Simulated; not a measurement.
Single-point calculation, with input and output: In8Sb7H24 (charge −1)

- system: In8Sb7H24 (In8Sb7 zinc blende ring disc), charge −1
- method: RKS PBE0-D4/def2-SVP

The geometry comes from this level: PBE-D4/def2-SVP. Figures and captions count atoms from 1; the log counts them from 0 in places.

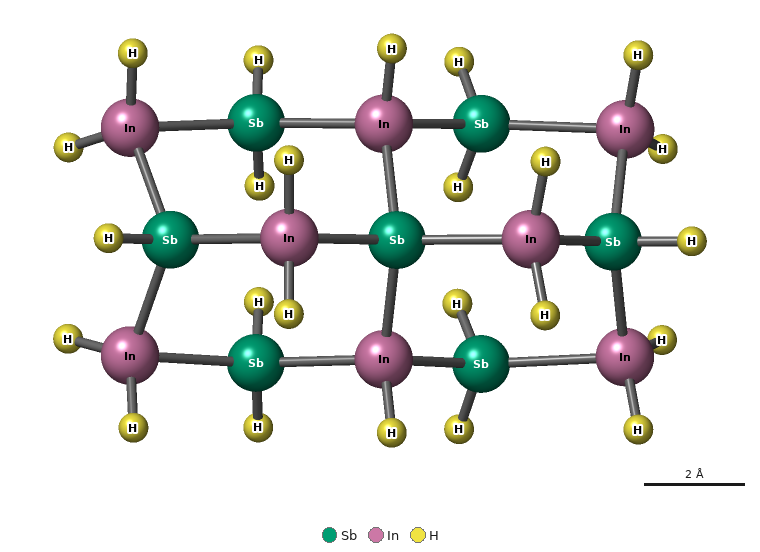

Fig. 1: The structure (ball-and-stick view, seen at a tilt). Sticks mark near contacts. Bond lengths as drawn: H–In 1.75 Å, H–Sb 1.72 to 1.73 Å and In–Sb 2.81 to 2.94 Å.

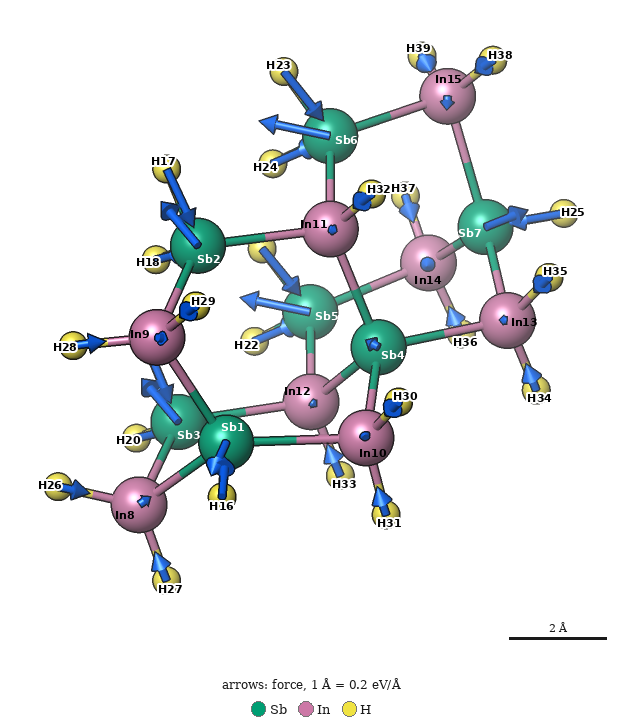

Fig. 2: Forces on the atoms as blue arrows (ball-and-stick view, seen at a tilt; atoms are numbered from 1 in the order of the input). The largest act on Sb2, Sb3, Sb6 (0.31 eV/Å); Sb5 (0.30 eV/Å); H20, H23 (0.28 eV/Å); H17, H22 (0.27 eV/Å), among others. The geometry is not a stationary point of this energy.

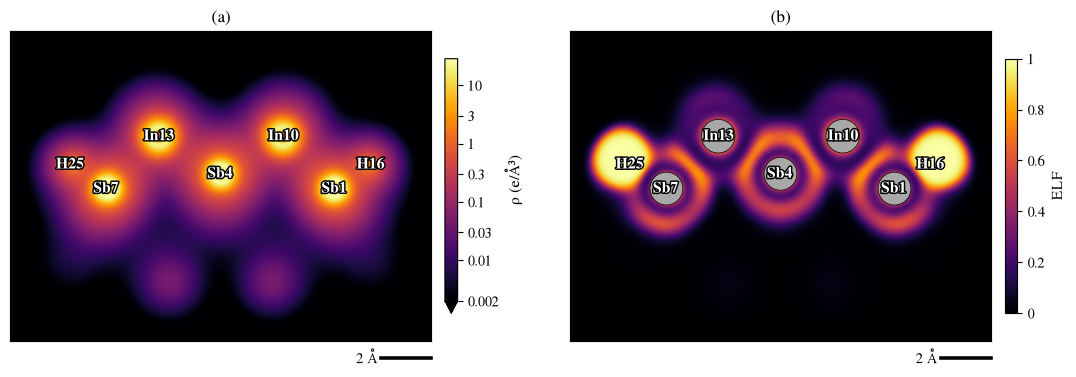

Fig. 3: (a) total electron density; (b) electron localisation function on the plane of atoms In10, Sb4 and In13. Grey discs, where drawn, cover atomic cores. Sb–H (1.73 Å): ρ at the midpoint is about 1 e/Å³, with its minimum of 0.73 e/Å³ about 1.1 Å from Sb; the ELF climbs to about 1 towards the hydrogen, as it does in any bond to H. In–Sb (2.93 Å): ρ is about 0.3 e/Å³ halfway; the ELF peaks at about 0.75 between the atoms, which marks a covalent bond.

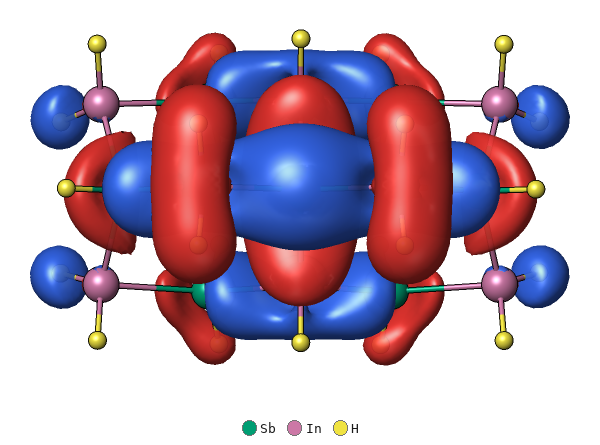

Fig. 4: One frontier orbital at ±0.04 Å⁻³ᐟ² (red and blue are the two phases), seen face on. The HOMO−1, at −4.07 eV. It is spread over the whole molecule.

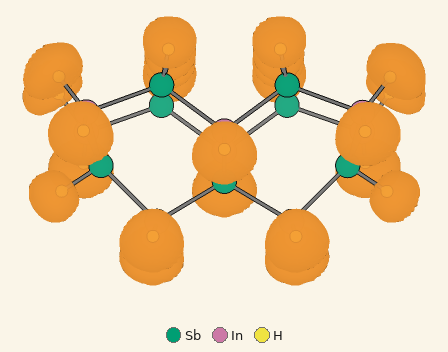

Fig. 5: Isosurface of the electron localisation function at 0.9 (orange), seen from the side. Only the valence region is drawn (cores and ρ < 0.01 e/Å³ removed). Along the contacts the grid gives the following. In–Sb (2.81 Å): the ELF is about 0.65 at the midpoint. Sb–H (1.72 Å): the ELF climbs to about 1 towards the hydrogen.

The input and output of the run follow.

## The input
```yaml
crystal:
  periodic: [false, false, false]
  atoms:
    - {symbol: Sb, position_ang: [-3.206170, -3.203036, 1.159984]}
    - {symbol: Sb, position_ang: [-3.341229, 0.082716, -1.459397]}
    - {symbol: Sb, position_ang: [0.076141, -3.344925, -1.455575]}
    - {symbol: Sb, position_ang: [-0.000899, 0.001069, 1.747835]}
    - {symbol: Sb, position_ang: [3.342627, -0.083228, -1.461260]}
    - {symbol: Sb, position_ang: [-0.075765, 3.344344, -1.456506]}
    - {symbol: Sb, position_ang: [3.207705, 3.202856, 1.161061]}
    - {symbol: In, position_ang: [-1.958044, -5.212534, -0.447027]}
    - {symbol: In, position_ang: [-5.204775, -1.962031, -0.464615]}
    - {symbol: In, position_ang: [-1.751069, -1.747114, 3.243813]}
    - {symbol: In, position_ang: [-1.678821, 1.682268, 0.255022]}
    - {symbol: In, position_ang: [1.677395, -1.679284, 0.254548]}
    - {symbol: In, position_ang: [1.752132, 1.746308, 3.243813]}
    - {symbol: In, position_ang: [5.205361, 1.962983, -0.466494]}
    - {symbol: In, position_ang: [1.960762, 5.210048, -0.450001]}
    - {symbol: H, position_ang: [-4.228575, -4.217660, 2.117573]}
    - {symbol: H, position_ang: [-4.073967, 1.168941, -2.583627]}
    - {symbol: H, position_ang: [-2.264681, -0.600542, -2.615578]}
    - {symbol: H, position_ang: [-0.619777, -2.268498, -2.604203]}
    - {symbol: H, position_ang: [1.158643, -4.068456, -2.589578]}
    - {symbol: H, position_ang: [2.270157, 0.596306, -2.623604]}
    - {symbol: H, position_ang: [4.079707, -1.174374, -2.578020]}
    - {symbol: H, position_ang: [-1.156435, 4.067207, -2.592818]}
    - {symbol: H, position_ang: [0.620451, 2.264729, -2.602156]}
    - {symbol: H, position_ang: [4.231101, 4.217074, 2.117958]}
    - {symbol: H, position_ang: [-2.935661, -5.677916, -1.818913]}
    - {symbol: H, position_ang: [-0.984469, -6.325020, 0.487241]}
    - {symbol: H, position_ang: [-5.654166, -2.940988, -1.840711]}
    - {symbol: H, position_ang: [-6.328890, -0.993867, 0.461111]}
    - {symbol: H, position_ang: [-2.954619, -0.757248, 4.036513]}
    - {symbol: H, position_ang: [-0.762517, -2.951816, 4.036645]}
    - {symbol: H, position_ang: [-2.737125, 2.740440, 1.163605]}
    - {symbol: H, position_ang: [2.737162, -2.736650, 1.162417]}
    - {symbol: H, position_ang: [2.955960, 0.755494, 4.034814]}
    - {symbol: H, position_ang: [0.766361, 2.952140, 4.038301]}
    - {symbol: H, position_ang: [6.329328, 0.992583, 0.457003]}
    - {symbol: H, position_ang: [5.653453, 2.941832, -1.843154]}
    - {symbol: H, position_ang: [0.989677, 6.323928, 0.485106]}
    - {symbol: H, position_ang: [2.939132, 5.672722, -1.822227]}
basis:
  gaussian: {orbitals: def2-SVP, fitting: {mean_field: def2-universal-jkfit}, initial_orbitals: start.molden}
total_charge: -1
hamiltonian: {xc: pbe0, dispersion: d4}
scf: {omitted_lower_state_checks: [starts]}
output: {forces: true, orbitals: {seedname: orbitals}}
```

Launched with:
```bash
dft run in.yaml --threads 2 --pin off --events-out ev --progress --plain --max-ram 32768MiB --backend cuda --devices 0, --max-vram 18GiB
```

## What the program printed
```
Functional definition: PBE0
  name "PBE0"
  cite "Adamo & Barone, J. Chem. Phys. 110, 6158 (1999) doi:10.1063/1.478522"
  cite "Perdew, Burke & Ernzerhof, Phys. Rev. Lett. 77, 3865 (1996) doi:10.1103/PhysRevLett.77.3865"
  parent pbe
  parameter a = 0.25
  parameter kappa = 0.804
  parameter beta = 0.06672455060314922
  exchange = (1 - a)*pbe_x(kappa = kappa, mu = beta*pi^2/3) + a*exact_x
  correlation = pbe_c(beta = beta)
these checks for a lower state are left out or cut short: starts
3702 factors; integrals over basis functions are off by at most 3.5e-1 eV
mean field evaluation 1: about -87551.7149 eV, gradient 1.2e1 eV
mean field evaluation 2: about -87552.2712 eV, gradient 4.8e-1 eV
mean field evaluation 4: about -87552.2819 eV, gradient 1.8e-3 eV
mean field -87552.28193064 eV, -3217.4870158830 hartree, gradient 2.3e-5 eV, S^2 0.000000; 0 other end points of the search recorded, 0 dependent functions left out
the calculation of the forces begins
reference -87552.28203587 eV, -3217.4870197499 hartree; 177, 177 occupied and 333, 333 virtual orbitals, 3702 factors
Total energy: -87554.59757330 eV, -3217.5721141811 hartree
Atom 0 at    -3.206170    -3.203036     1.159984 Å, force    -0.147082    -0.152124     0.077403 eV/Å
Atom 1 at    -3.341229     0.082716    -1.459397 Å, force     0.082227     0.087202    -0.281872 eV/Å
Atom 2 at     0.076141    -3.344925    -1.455575 Å, force     0.087744     0.084779    -0.282374 eV/Å
Atom 3 at    -0.000899     0.001069     1.747835 Å, force     0.001818     0.000018    -0.072901 eV/Å
Atom 4 at     3.342627    -0.083228    -1.461260 Å, force    -0.082654    -0.087174    -0.279464 eV/Å
Atom 5 at    -0.075765     3.344344    -1.456506 Å, force    -0.085805    -0.086896    -0.282755 eV/Å
Atom 6 at     3.207705     3.202856     1.161061 Å, force     0.150642     0.148226     0.068422 eV/Å
Atom 7 at    -1.958044    -5.212534    -0.447027 Å, force     0.011185     0.056847     0.026487 eV/Å
Atom 8 at    -5.204775    -1.962031    -0.464615 Å, force     0.056913     0.013585     0.026069 eV/Å
Atom 9 at    -1.751069    -1.747114     3.243813 Å, force     0.017013     0.016255    -0.031465 eV/Å
Atom 10 at    -1.678821     1.682268     0.255022 Å, force    -0.005912     0.006133     0.037407 eV/Å
Atom 11 at     1.677395    -1.679284     0.254548 Å, force     0.007535    -0.005446     0.034347 eV/Å
Atom 12 at     1.752132     1.746308     3.243813 Å, force    -0.016625    -0.015706    -0.030562 eV/Å
Atom 13 at     5.205361     1.962983    -0.466494 Å, force    -0.060553    -0.016178     0.027189 eV/Å
Atom 14 at     1.960762     5.210048    -0.450001 Å, force    -0.008977    -0.055235     0.031509 eV/Å
Atom 15 at    -4.228575    -4.217660     2.117573 Å, force     0.153298     0.151061    -0.141445 eV/Å
Atom 16 at    -4.073967     1.168941    -2.583627 Å, force     0.105758    -0.162298     0.192114 eV/Å
Atom 17 at    -2.264681    -0.600542    -2.615578 Å, force    -0.167168     0.095327     0.185265 eV/Å
Atom 18 at    -0.619777    -2.268498    -2.604203 Å, force     0.096264    -0.166271     0.184306 eV/Å
Atom 19 at     1.158643    -4.068456    -2.589578 Å, force    -0.163529     0.103318     0.196211 eV/Å
Atom 20 at     2.270157     0.596306    -2.623604 Å, force     0.167389    -0.096892     0.185974 eV/Å
Atom 21 at     4.079707    -1.174374    -2.578020 Å, force    -0.108380     0.165124     0.190521 eV/Å
Atom 22 at    -1.156435     4.067207    -2.592818 Å, force     0.164724    -0.104067     0.196902 eV/Å
Atom 23 at     0.620451     2.264729    -2.602156 Å, force    -0.097795     0.168086     0.184474 eV/Å
Atom 24 at     4.231101     4.217074     2.117958 Å, force    -0.154835    -0.149607    -0.141679 eV/Å
Atom 25 at    -2.935661    -5.677916    -1.818913 Å, force     0.084514     0.039388     0.109038 eV/Å
Atom 26 at    -0.984469    -6.325020     0.487241 Å, force    -0.079384     0.086641    -0.078556 eV/Å
Atom 27 at    -5.654166    -2.940988    -1.840711 Å, force     0.037688     0.084351     0.108727 eV/Å
Atom 28 at    -6.328890    -0.993867     0.461111 Å, force     0.085989    -0.077997    -0.077507 eV/Å
Atom 29 at    -2.954619    -0.757248     4.036513 Å, force     0.088032    -0.081719    -0.063837 eV/Å
Atom 30 at    -0.762517    -2.951816     4.036645 Å, force    -0.082258     0.089128    -0.064252 eV/Å
Atom 31 at    -2.737125     2.740440     1.163605 Å, force     0.092121    -0.092258    -0.084923 eV/Å
Atom 32 at     2.737162    -2.736650     1.162417 Å, force    -0.092721     0.091808    -0.083394 eV/Å
Atom 33 at     2.955960     0.755494     4.034814 Å, force    -0.088460     0.080600    -0.063422 eV/Å
Atom 34 at     0.766361     2.952140     4.038301 Å, force     0.080954    -0.089181    -0.063950 eV/Å
Atom 35 at     6.329328     0.992583     0.457003 Å, force    -0.084068     0.079011    -0.076593 eV/Å
Atom 36 at     5.653453     2.941832    -1.843154 Å, force    -0.037616    -0.083813     0.110256 eV/Å
Atom 37 at     0.989677     6.323928     0.485106 Å, force     0.077543    -0.084916    -0.080588 eV/Å
Atom 38 at     2.939132     5.672722    -1.822227 Å, force    -0.085530    -0.039110     0.108920 eV/Å
Dipole moment:    -0.003040     0.000976    -0.936623 e Å
Checks for a lower state left out: starts
```

## Key numbers

| quantity | value |
| --- | --- |
| outcome | converged |
| total energy | −87554.5976 eV |
| mean-field energy | −87552.2820 eV |
| dispersion energy | −2.3155 eV |
| SCF solution under orbital rotations | stable |
| HOMO | −4.03 eV |
| LUMO | 0.59 eV |
| largest force (length of the vector) | 0.308 eV/Å |
| hardware | 2 CPU threads and a GPU, shared host |
| wall time | 15 s (CPU time 16 s) |
| peak memory | 2.3 GiB |

Hardware used: one NVIDIA H100 GPU, with 2 threads of AMD EPYC 7R13. The machine and GPU were shared, and the program was a development build.
